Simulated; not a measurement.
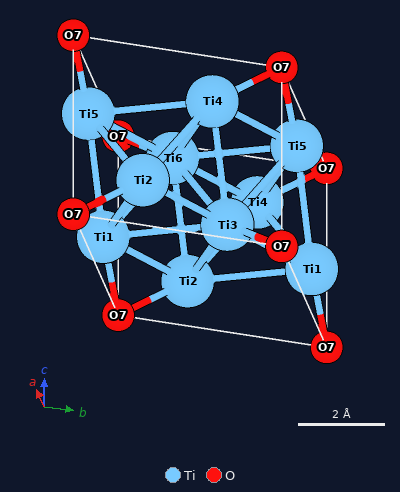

*The input geometry (ball-and-stick view of the cell of the calculation, seen at an oblique angle; atoms are numbered from 1 in the order of the input).*

## Run report: Ti6O, geometry relaxation (part 1 of 3)

The run: geometry relaxation of Ti6O (7 atoms in the cell). Method and program: DFT PBE+U, scalar-relativistic, plane waves, PAW, Ueff = 4 eV on Ti d, spin-polarised.

The structure derives from an entry of the Crystallography Open Database. Figures and captions count atoms from 1; the log counts them from 0 in places.

**The program's output**
```
Ti: projections on atomic orbitals take those of the free atom [Ne] 3s2 3p6 3d2 4s2, of charge +0.00 (hamiltonian.pseudopotentials.projection_atoms); the dataset's partial waves leave at most 4.1e-7 of an orbital's norm unspanned inside its sphere
O: projections on atomic orbitals take those of the free atom [He] 2s2 2p4, of charge +0.00 (hamiltonian.pseudopotentials.projection_atoms); the dataset's partial waves leave at most 1.9e-8 of an orbital's norm unspanned inside its sphere
Engine: dft, aarch64-unknown-linux-gnu
Pseudopotentials: kind: paw
Pseudopotential: Ti, paw, valence charge 12, recommended cutoff 420 eV (normal), Ti.paw
Pseudopotential: O, paw, valence charge 6, recommended cutoff 420 eV (normal), O.paw
Functional definition: PBE
  parameter kappa = 0.804
  parameter beta = 0.06672455060314922
  exchange = pbe_x(kappa = kappa, mu = beta*pi^2/3)
  correlation = pbe_c(beta = beta)
Crystal: 7 atoms, lattice volume = 108.030 Å³
Basis set: ecut = 420 eV, 2097 PW (Γ), exchange–correlation on 72×72×64 points (8 copies of the dense FFT grid, shifted against one another)
Bands: 48, of which v1, the nominal top of the filled ones, is band 39 counted from 1 (38 counted from 0)
Symmetry: 12 space group operations
Space group: P-31m (ITA 162), of the structure as read, at distance tolerance 4.8e-5 Å
Magnetic group: BNS 162.73 (UNI 1303), of the structure as read, at distance tolerance 4.8e-5 Å
k-points: 24 of 144
Non-local potential: Ti, projectors of the file, l = 0: 3, l = 1: 2, l = 2: 3, l = 3: 1
Non-local potential: O, projectors of the file, l = 0: 2, l = 1: 2, l = 2: 1
PAW form: soft (Blöchl's): semilocal exchange-correlation on the pseudo side does not see the compensation charge
PAW one-centre angular grid: Ti, 590 points (default); XC on 64 Gauss nodes
PAW one-centre angular grid: O, 110 points (default); XC on 64 Gauss nodes
Initial density: superposition of atomic densities (chi_scale 0.1, normalization cell, long waves kept (reshape's long-wave potential 0.06 eV rms))
Starting moments: Σ|m| = 1.14 μB on 6 of 7 sites
Initial wavefunctions: pseudopotential atomic-orbital guess
Functional: x = pbe(κ = 0.804, μ = 0.2195149727645171), c = pbe(β = 0.06672455060314922)
SCF iter   1: F=—  HF=-15546.405806 eV  |F-HF|=—  |Δ(HF+E_count)|=         —  Δρ=4.76e-2 (↑4.76e-2 ↓4.34e-2)  dr2=1.54e1  dr2_m=1.73e-2  M=0.761 μB ∫|m|=0.809 μB  β_m=0.30  ethr=3.10e-3  ⟨swp⟩=6.3  Hψ=9359  notcnv=0
preconditioner: auto → Kerker (q_TF=auto, 2.584 Å⁻¹)  [metal: Δε(μ)=0.006 eV  Ē_g=4.592 eV  σ=0.100 eV  W_gap=0.03  n_scr=26 (ndim 8)  ℏωp=19.6 eV  f_vac=0.000  D(μ)=6.16/eV (n_scr^D=70)]
spin=Collinear: Kerker preconditioning applied to the charge; magnetization (m = ρ↑ − ρ↓) channel mixes plain (no charge-response kernel on spin).
SCF iter   2: F=—  HF=-15544.821729 eV  |F-HF|=—  |Δ(HF+E_count)|=    1.58e0  Δρ=2.50e-2 (↑2.50e-2 ↓2.18e-2)  dr2=5.67e0  dr2_m=1.07e-2  M=0.710 μB ∫|m|=0.747 μB  β_m=0.30  ethr=3.10e-3  ⟨swp⟩=2.5  Hψ=3775  notcnv=0  defer=92
SCF iter   3: F=—  HF=-15544.018898 eV  |F-HF|=—  |Δ(HF+E_count)|=   8.03e-1  Δρ=1.27e-2 (↑1.27e-2 ↓1.23e-2)  dr2=1.23e0  dr2_m=6.09e-3  M=0.681 μB ∫|m|=0.710 μB  β_m=0.30  ethr=3.10e-3  ⟨swp⟩=2.5  Hψ=3785  notcnv=0  defer=92
SCF iter   4: F=—  HF=-15543.831914 eV  |F-HF|=—  |Δ(HF+E_count)|=   1.87e-1  Δρ=7.92e-3 (↑5.48e-3 ↓7.92e-3)  dr2=1.47e-1  dr2_m=5.67e-3  M=0.584 μB ∫|m|=0.610 μB  β_m=0.30  ethr=1.58e-3  ⟨swp⟩=2.1  Hψ=3570  notcnv=0  defer=92
SCF iter   5: F=—  HF=-15543.883975 eV  |F-HF|=—  |Δ(HF+E_count)|=   5.21e-2  Δρ=3.98e-3 (↑2.64e-3 ↓3.98e-3)  dr2=3.51e-2  dr2_m=5.53e-3  M=0.503 μB ∫|m|=0.529 μB  β_m=0.30  ethr=1.89e-4  ⟨swp⟩=2.3  Hψ=3442  notcnv=0  defer=92
SCF iter   6: F=—  HF=-15543.927699 eV  |F-HF|=—  |Δ(HF+E_count)|=   4.37e-2  Δρ=2.69e-3 (↑2.69e-3 ↓2.52e-3)  dr2=4.75e-3  dr2_m=5.02e-3  M=0.433 μB ∫|m|=0.459 μB  β_m=0.30  ethr=4.49e-5  ⟨swp⟩=2.0  Hψ=3006  notcnv=0  defer=92
SCF iter   7: F=—  HF=-15543.955886 eV  |F-HF|=—  |Δ(HF+E_count)|=   2.82e-2  Δρ=2.39e-3 (↑2.39e-3 ↓1.90e-3)  dr2=1.58e-3  dr2_m=4.20e-3  M=0.378 μB ∫|m|=0.405 μB  β_m=0.30  ethr=6.09e-6  ⟨swp⟩=3.1  Hψ=4641  notcnv=0  defer=92
SCF iter   8: F=—  HF=-15543.973460 eV  |F-HF|=—  |Δ(HF+E_count)|=   1.76e-2  Δρ=1.97e-3 (↑1.76e-3 ↓1.97e-3)  dr2=4.04e-4  dr2_m=3.24e-3  M=0.337 μB ∫|m|=0.366 μB  β_m=0.30  ethr=2.02e-6  ⟨swp⟩=2.1  Hψ=3307  notcnv=0  defer=90
SCF iter   9: F=—  HF=-15543.984696 eV  |F-HF|=—  |Δ(HF+E_count)|=   1.12e-2  Δρ=1.87e-3 (↑1.53e-3 ↓1.87e-3)  dr2=8.03e-4  dr2_m=2.46e-3  M=0.304 μB ∫|m|=0.334 μB  β_m=0.30  ethr=5.18e-7  ⟨swp⟩=2.5  Hψ=3019  notcnv=0  defer=88
SCF iter  10: F=—  HF=-15543.992095 eV  |F-HF|=—  |Δ(HF+E_count)|=   7.40e-3  Δρ=1.86e-3 (↑1.37e-3 ↓1.86e-3)  dr2=1.59e-3  dr2_m=1.82e-3  M=0.277 μB ∫|m|=0.310 μB  β_m=0.30  ethr=5.18e-7  ⟨swp⟩=2.2  Hψ=2944  notcnv=0  defer=88
SCF iter  11: F=—  HF=-15543.997417 eV  |F-HF|=—  |Δ(HF+E_count)|=   5.32e-3  Δρ=2.10e-3 (↑1.39e-3 ↓2.10e-3)  dr2=3.88e-3  dr2_m=1.32e-3  M=0.257 μB ∫|m|=0.292 μB  β_m=0.30  ethr=5.18e-7  ⟨swp⟩=2.3  Hψ=3109  notcnv=0  defer=88
SCF iter  12: F=—  HF=-15544.000754 eV  |F-HF|=—  |Δ(HF+E_count)|=   3.34e-3  Δρ=2.04e-3 (↑1.39e-3 ↓2.04e-3)  dr2=4.29e-3  dr2_m=9.52e-4  M=0.240 μB ∫|m|=0.278 μB  β_m=0.30  ethr=5.18e-7  ⟨swp⟩=2.0  Hψ=2894  notcnv=0  defer=88
Mixer restart at iter 12: flushing history
spin-set hold released at iteration 12 (site moments contracting): the magnetisation degrees of freedom join the quasi-Newton model from the next iteration; the mixer history was flushed
SCF iter  13: F=—  HF=-15544.002599 eV  |F-HF|=—  |Δ(HF+E_count)|=   1.85e-3  Δρ=1.63e-3 (↑1.17e-3 ↓1.63e-3)  dr2=2.62e-3  dr2_m=6.91e-4  M=0.226 μB ∫|m|=0.267 μB  β_m=0.59  ethr=5.18e-7  ⟨swp⟩=2.9  Hψ=4670  notcnv=0  defer=88
SCF iter  14: F=—  HF=-15544.006987 eV  |F-HF|=—  |Δ(HF+E_count)|=   4.39e-3  Δρ=5.62e-4 (↑3.25e-4 ↓5.62e-4)  dr2=3.13e-4  dr2_m=8.31e-5  M=0.180 μB ∫|m|=0.237 μB  β_m=0.74  ethr=5.18e-7  ⟨swp⟩=3.0  Hψ=4477  notcnv=0  defer=90
SCF iter  15: F=—  HF=-15544.007723 eV  |F-HF|=—  |Δ(HF+E_count)|=   7.36e-4  Δρ=1.85e-4 (↑1.55e-4 ↓1.85e-4)  dr2=6.52e-5  dr2_m=1.29e-5  M=0.163 μB ∫|m|=0.236 μB  β_m=0.87  ethr=4.02e-7  ⟨swp⟩=3.2  Hψ=4701  notcnv=0  defer=90
SCF iter  16: F=—  HF=-15544.007933 eV  |F-HF|=—  |Δ(HF+E_count)|=   2.10e-4  Δρ=1.51e-4 (↑1.18e-4 ↓1.51e-4)  dr2=1.83e-5  dr2_m=1.15e-5  M=0.165 μB ∫|m|=0.247 μB  β_m=0.93  ethr=8.36e-8  ⟨swp⟩=3.1  Hψ=4534  notcnv=0  defer=90
SCF iter  17: F=—  HF=-15544.008126 eV  |F-HF|=—  |Δ(HF+E_count)|=   1.94e-4  Δρ=1.28e-4 (↑1.28e-4 ↓1.20e-4)  dr2=4.19e-6  dr2_m=1.40e-5  M=0.173 μB ∫|m|=0.265 μB  β_m=0.97  ethr=2.35e-8  ⟨swp⟩=3.0  Hψ=4465  notcnv=0  defer=90
SCF iter  18: F=—  HF=-15544.008232 eV  |F-HF|=—  |Δ(HF+E_count)|=   1.06e-4  Δρ=1.29e-4 (↑1.22e-4 ↓1.29e-4)  dr2=9.20e-7  dr2_m=1.54e-5  M=0.180 μB ∫|m|=0.278 μB  β_m=0.98  ethr=5.37e-9  ⟨swp⟩=3.0  Hψ=4500  notcnv=0  defer=90
SCF iter  19: F=—  HF=-15544.008165 eV  |F-HF|=—  |Δ(HF+E_count)|=   6.70e-5  Δρ=1.27e-4 (↑1.14e-4 ↓1.27e-4)  dr2=1.07e-6  dr2_m=1.41e-5  M=0.176 μB ∫|m|=0.271 μB  β_m=0.99  ethr=1.18e-9  ⟨swp⟩=3.0  Hψ=4537  notcnv=0  defer=90
SCF iter  20: F=—  HF=-15544.008284 eV  |F-HF|=—  |Δ(HF+E_count)|=   1.19e-4  Δρ=1.31e-4 (↑1.28e-4 ↓1.31e-4)  dr2=7.21e-7  dr2_m=1.63e-5  M=0.183 μB ∫|m|=0.283 μB  β_m=0.37  ethr=1.18e-9  ⟨swp⟩=3.2  Hψ=4665  notcnv=0  defer=90
SCF iter  21: F=—  HF=-15544.008181 eV  |F-HF|=—  |Δ(HF+E_count)|=   1.03e-4  Δρ=1.23e-4 (↑1.21e-4 ↓1.23e-4)  dr2=6.23e-7  dr2_m=1.46e-5  M=0.176 μB ∫|m|=0.271 μB  β_m=0.17  ethr=9.25e-10  ⟨swp⟩=3.1  Hψ=4716  notcnv=0  defer=90
SCF iter  22: F=—  HF=-15544.008088 eV  |F-HF|=—  |Δ(HF+E_count)|=   9.31e-5  Δρ=1.17e-4 (↑1.14e-4 ↓1.17e-4)  dr2=5.51e-7  dr2_m=1.30e-5  M=0.169 μB ∫|m|=0.259 μB  β_m=0.34  ethr=7.99e-10  ⟨swp⟩=3.1  Hψ=4698  notcnv=0  defer=90
SCF iter  23: F=—  HF=-15544.007902 eV  |F-HF|=—  |Δ(HF+E_count)|=   1.86e-4  Δρ=1.01e-4 (↑9.91e-5 ↓1.01e-4)  dr2=3.71e-7  dr2_m=9.77e-6  M=0.155 μB ∫|m|=0.233 μB  β_m=0.92  ethr=7.07e-10  ⟨swp⟩=4.2  Hψ=5467  notcnv=0  defer=90
SCF iter  24: F=—  HF=-15544.007618 eV  |F-HF|=—  |Δ(HF+E_count)|=   2.84e-4  Δρ=6.75e-5 (↑6.75e-5 ↓6.56e-5)  dr2=6.48e-7  dr2_m=4.15e-6  M=0.125 μB ∫|m|=0.186 μB  β_m=1.00  ethr=4.75e-10  ⟨swp⟩=5.0  Hψ=6850  notcnv=0  defer=90
SCF iter  25: F=—  HF=-15544.007658 eV  |F-HF|=—  |Δ(HF+E_count)|=   4.01e-5  Δρ=6.82e-5 (↑6.20e-5 ↓6.82e-5)  dr2=4.36e-7  dr2_m=4.08e-6  M=0.131 μB ∫|m|=0.199 μB  β_m=1.00  ethr=4.75e-10  ⟨swp⟩=4.2  Hψ=5466  notcnv=0  defer=90
SCF iter  26: F=—  HF=-15544.007640 eV  |F-HF|=—  |Δ(HF+E_count)|=   1.85e-5  Δρ=5.54e-5 (↑5.35e-5 ↓5.54e-5)  dr2=8.41e-7  dr2_m=2.74e-6  M=0.119 μB ∫|m|=0.203 μB  β_m=1.00  ethr=4.75e-10  ⟨swp⟩=4.2  Hψ=6581  notcnv=0  defer=90
SCF iter  27: F=—  HF=-15544.007624 eV  |F-HF|=—  |Δ(HF+E_count)|=   1.57e-5  Δρ=5.68e-5 (↑4.73e-5 ↓5.68e-5)  dr2=4.88e-7  dr2_m=2.55e-6  M=0.115 μB ∫|m|=0.199 μB  β_m=1.00  ethr=4.75e-10  ⟨swp⟩=3.0  Hψ=4631  notcnv=0  defer=90
SCF iter  28: F=—  HF=-15544.007609 eV  |F-HF|=—  |Δ(HF+E_count)|=   1.50e-5  Δρ=5.80e-5 (↑4.71e-5 ↓5.80e-5)  dr2=7.46e-7  dr2_m=2.53e-6  M=0.112 μB ∫|m|=0.195 μB  β_m=1.00  ethr=4.75e-10  ⟨swp⟩=3.0  Hψ=4529  notcnv=0  defer=90
SCF iter  29: F=—  HF=-15544.007592 eV  |F-HF|=—  |Δ(HF+E_count)|=   1.67e-5  Δρ=6.06e-5 (↑4.44e-5 ↓6.06e-5)  dr2=1.13e-6  dr2_m=2.41e-6  M=0.109 μB ∫|m|=0.191 μB  β_m=1.00  ethr=4.75e-10  ⟨swp⟩=3.0  Hψ=4567  notcnv=0  defer=89
SCF iter  30: F=—  HF=-15544.007617 eV  |F-HF|=—  |Δ(HF+E_count)|=   2.50e-5  Δρ=5.74e-5 (↑4.74e-5 ↓5.74e-5)  dr2=5.86e-7  dr2_m=2.56e-6  M=0.113 μB ∫|m|=0.197 μB  β_m=1.00  ethr=4.75e-10  ⟨swp⟩=3.1  Hψ=4623  notcnv=0  defer=89
SCF iter  31: F=—  HF=-15544.007619 eV  |F-HF|=—  |Δ(HF+E_count)|=   1.42e-6  Δρ=5.65e-5 (↑4.78e-5 ↓5.65e-5)  dr2=6.06e-7  dr2_m=2.51e-6  M=0.113 μB ∫|m|=0.198 μB  β_m=0.17  ethr=4.75e-10  ⟨swp⟩=2.9  Hψ=4275  notcnv=0  defer=89
SCF iter  32: F=—  HF=-15544.007628 eV  |F-HF|=—  |Δ(HF+E_count)|=   9.29e-6  Δρ=5.58e-5 (↑4.75e-5 ↓5.58e-5)  dr2=2.27e-7  dr2_m=2.58e-6  M=0.115 μB ∫|m|=0.200 μB  β_m=1.00  ethr=4.75e-10  ⟨swp⟩=3.0  Hψ=4378  notcnv=0  defer=89
SCF iter  33: F=—  HF=-15544.007664 eV  |F-HF|=—  |Δ(HF+E_count)|=   3.59e-5  Δρ=5.34e-5 (↑5.20e-5 ↓5.34e-5)  dr2=9.71e-8  dr2_m=2.73e-6  M=0.121 μB ∫|m|=0.210 μB  β_m=1.00  ethr=1.28e-10  ⟨swp⟩=10.5  Hψ=11977  notcnv=0
SCF iter  34: F=—  HF=-15544.007671 eV  |F-HF|=—  |Δ(HF+E_count)|=   6.46e-6  Δρ=5.38e-5 (↑5.38e-5 ↓5.27e-5)  dr2=6.42e-8  dr2_m=2.80e-6  M=0.123 μB ∫|m|=0.211 μB  β_m=0.79  ethr=1.25e-10  ⟨swp⟩=7.0  Hψ=8595  notcnv=0
SCF iter  35: F=—  HF=-15544.007689 eV  |F-HF|=—  |Δ(HF+E_count)|=   1.90e-5  Δρ=5.37e-5 (↑5.37e-5 ↓5.30e-5)  dr2=4.15e-8  dr2_m=2.81e-6  M=0.125 μB ∫|m|=0.216 μB  β_m=1.00  ethr=8.23e-11  ⟨swp⟩=7.0  Hψ=8943  notcnv=0
SCF iter  36: F=—  HF=-15544.007697 eV  |F-HF|=—  |Δ(HF+E_count)|=   7.13e-6  Δρ=5.47e-5 (↑5.47e-5 ↓5.32e-5)  dr2=4.70e-8  dr2_m=2.87e-6  M=0.126 μB ∫|m|=0.218 μB  β_m=0.09  ethr=5.32e-11  ⟨swp⟩=5.7  Hψ=7931  notcnv=0
SCF iter  37: F=—  HF=-15544.007688 eV  |F-HF|=—  |Δ(HF+E_count)|=   8.12e-6  Δρ=5.27e-5 (↑5.19e-5 ↓5.27e-5)  dr2=4.52e-8  dr2_m=2.70e-6  M=0.125 μB ∫|m|=0.216 μB  β_m=0.31  ethr=5.32e-11  ⟨swp⟩=6.8  Hψ=8440  notcnv=0
SCF iter  38: F=—  HF=-15544.007664 eV  |F-HF|=—  |Δ(HF+E_count)|=   2.42e-5  Δρ=5.17e-5 (↑5.01e-5 ↓5.17e-5)  dr2=4.89e-8  dr2_m=2.56e-6  M=0.121 μB ∫|m|=0.210 μB  β_m=0.14  ethr=5.32e-11  ⟨swp⟩=7.0  Hψ=8887  notcnv=0
SCF iter  39: F=—  HF=-15544.007615 eV  |F-HF|=—  |Δ(HF+E_count)|=   4.92e-5  Δρ=4.80e-5 (↑4.79e-5 ↓4.80e-5)  dr2=5.75e-8  dr2_m=2.26e-6  M=0.113 μB ∫|m|=0.196 μB  β_m=0.24  ethr=5.32e-11  ⟨swp⟩=8.2  Hψ=10139  notcnv=0
SCF iter  40: F=—  HF=-15544.007514 eV  |F-HF|=—  |Δ(HF+E_count)|=   1.01e-4  Δρ=4.20e-5 (↑4.20e-5 ↓4.09e-5)  dr2=6.91e-8  dr2_m=1.68e-6  M=0.094 μB ∫|m|=0.166 μB  β_m=0.41  ethr=5.32e-11  ⟨swp⟩=9.7  Hψ=11114  notcnv=0
SCF iter  41: F=—  HF=-15544.007385 eV  |F-HF|=—  |Δ(HF+E_count)|=   1.28e-4  Δρ=3.30e-5 (↑3.30e-5 ↓2.92e-5)  dr2=9.42e-8  dr2_m=9.25e-7  M=0.064 μB ∫|m|=0.117 μB  β_m=1.00  ethr=5.32e-11  ⟨swp⟩=10.8  Hψ=11555  notcnv=0
SCF iter  42: F=—  HF=-15544.007267 eV  |F-HF|=—  |Δ(HF+E_count)|=   1.18e-4  Δρ=2.47e-5 (↑2.47e-5 ↓1.90e-5)  dr2=8.30e-7  dr2_m=2.44e-7  M=0.018 μB ∫|m|=0.043 μB  β_m=1.00  ethr=5.32e-11  ⟨swp⟩=11.2  Hψ=11929  notcnv=0
SCF iter  43: F=—  HF=-15544.007277 eV  |F-HF|=—  |Δ(HF+E_count)|=   1.01e-5  Δρ=2.01e-5 (↑2.01e-5 ↓1.49e-5)  dr2=1.11e-7  dr2_m=2.71e-7  M=0.022 μB ∫|m|=0.051 μB  β_m=1.00  ethr=5.32e-11  ⟨swp⟩=4.9  Hψ=6878  notcnv=0
SCF iter  44: F=—  HF=-15544.007270 eV  |F-HF|=—  |Δ(HF+E_count)|=   7.76e-6  Δρ=1.51e-5 (↑1.49e-5 ↓1.51e-5)  dr2=5.18e-8  dr2_m=2.09e-7  M=0.014 μB ∫|m|=0.039 μB  β_m=1.00  ethr=5.32e-11  ⟨swp⟩=7.6  Hψ=9759  notcnv=0
SCF iter  45: F=—  HF=-15544.007266 eV  |F-HF|=—  |Δ(HF+E_count)|=   3.86e-6  Δρ=1.32e-5 (↑1.31e-5 ↓1.32e-5)  dr2=1.08e-8  dr2_m=1.68e-7  M=0.008 μB ∫|m|=0.031 μB  β_m=1.00  ethr=5.32e-11  ⟨swp⟩=7.5  Hψ=9105  notcnv=0
SCF iter  46: F=—  HF=-15544.007267 eV  |F-HF|=—  |Δ(HF+E_count)|=   8.07e-7  Δρ=1.24e-5 (↑1.15e-5 ↓1.24e-5)  dr2=1.86e-8  dr2_m=1.36e-7  M=0.005 μB ∫|m|=0.026 μB  β_m=1.00  ethr=1.38e-11  ⟨swp⟩=7.2  Hψ=8979  notcnv=0
SCF iter  47: F=—  HF=-15544.007269 eV  |F-HF|=—  |Δ(HF+E_count)|=   2.29e-6  Δρ=1.20e-5 (↑1.18e-5 ↓1.20e-5)  dr2=3.68e-8  dr2_m=1.30e-7  M=0.004 μB ∫|m|=0.025 μB  β_m=1.00  ethr=1.38e-11  ⟨swp⟩=7.0  Hψ=8780  notcnv=0
SCF iter  48: F=—  HF=-15544.007269 eV  |F-HF|=—  |Δ(HF+E_count)|=   2.83e-7  Δρ=1.17e-5 (↑1.17e-5 ↓1.17e-5)  dr2=4.30e-9  dr2_m=1.34e-7  M=0.003 μB ∫|m|=0.023 μB  β_m=1.00  ethr=1.38e-11  ⟨swp⟩=6.9  Hψ=8480  notcnv=0
SCF iter  49: F=—  HF=-15544.007269 eV  |F-HF|=—  |Δ(HF+E_count)|=   2.51e-7  Δρ=1.17e-5 (↑1.17e-5 ↓1.15e-5)  dr2=8.64e-9  dr2_m=1.30e-7  M=0.003 μB ∫|m|=0.023 μB  β_m=0.59  ethr=5.51e-12  ⟨swp⟩=3.8  Hψ=5149  notcnv=0
SCF iter  50: F=—  HF=-15544.007269 eV  |F-HF|=—  |Δ(HF+E_count)|=   1.16e-7  Δρ=1.13e-5 (↑1.13e-5 ↓8.78e-6)  dr2=1.29e-8  dr2_m=9.77e-8  M=0.006 μB ∫|m|=0.025 μB  β_m=0.59  ethr=5.51e-12  ⟨swp⟩=7.0  Hψ=8743  notcnv=0
SCF iter  51: F=—  HF=-15544.007269 eV  |F-HF|=—  |Δ(HF+E_count)|=   4.37e-7  Δρ=1.04e-5 (↑1.04e-5 ↓7.93e-6)  dr2=1.37e-8  dr2_m=7.98e-8  M=0.010 μB ∫|m|=0.027 μB  β_m=1.00  ethr=5.51e-12  ⟨swp⟩=7.0  Hψ=8758  notcnv=0
SCF iter  52: F=—  HF=-15544.007268 eV  |F-HF|=—  |Δ(HF+E_count)|=   8.53e-7  Δρ=7.99e-6 (↑7.96e-6 ↓7.99e-6)  dr2=4.39e-9  dr2_m=6.07e-8  M=0.011 μB ∫|m|=0.026 μB  β_m=0.73  ethr=5.51e-12  ⟨swp⟩=6.8  Hψ=8444  notcnv=0
```

Run time: a run of the PBE+U cell relaxation behind this (7 atoms in its input) needed 74 s of wall time on 4 threads of Intel Xeon Platinum 8488C (Sapphire Rapids), with a peak memory of 0.76 GiB. Launch command: `dft run input.yaml --threads 4 --pin off --max-ram 12288MiB --backend cpu --events-out ev --progress --plain --runs-dir out`. The host was shared with other jobs. The program was a development build.
